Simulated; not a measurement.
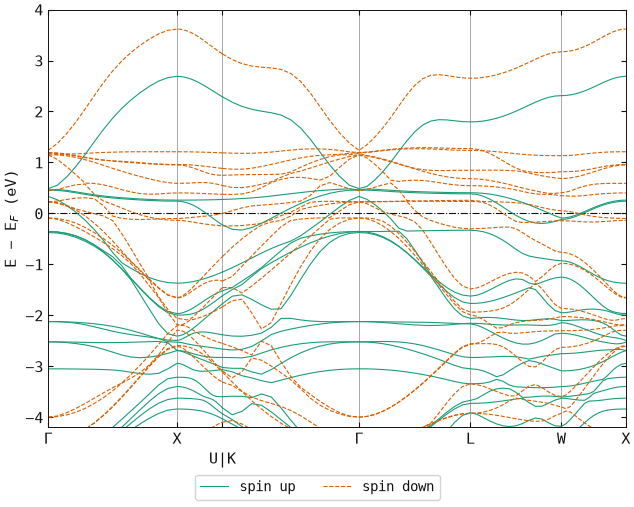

Band structure. Energies are counted from the Fermi level.

Structure: SrFeO$_{4}$, space group F-43m (No. 216), 6 atoms in the cell; a = 4.60 Å, b = 4.60 Å, c = 4.60 Å, α = 60.00°, β = 60.00°, γ = 60.00°.

DFT PBE, scalar-relativistic, plane waves, PAW, spin-polarised, 10×10×10 k mesh, 420 eV cutoff.

### Does this material conduct, going by its bands?

A metal: bands cross the Fermi level along this path.

### On which lines of the path do bands cross the Fermi level?

Bands cross the Fermi level on every line of the path.

### Which levels at Γ lie nearest to the Fermi level?

At Γ the nearest levels lie 0.09 eV below and 0.23 eV above the Fermi level.

The structure is an invented one, so it need not be a known or stable phase.

Timing: the PBE single point behind this (6 atoms in its input) took 9.3 min on one thread of Intel Xeon at 2.7 GHz, with a peak memory of 1.7 GiB. The host was shared, and the program was a development build.
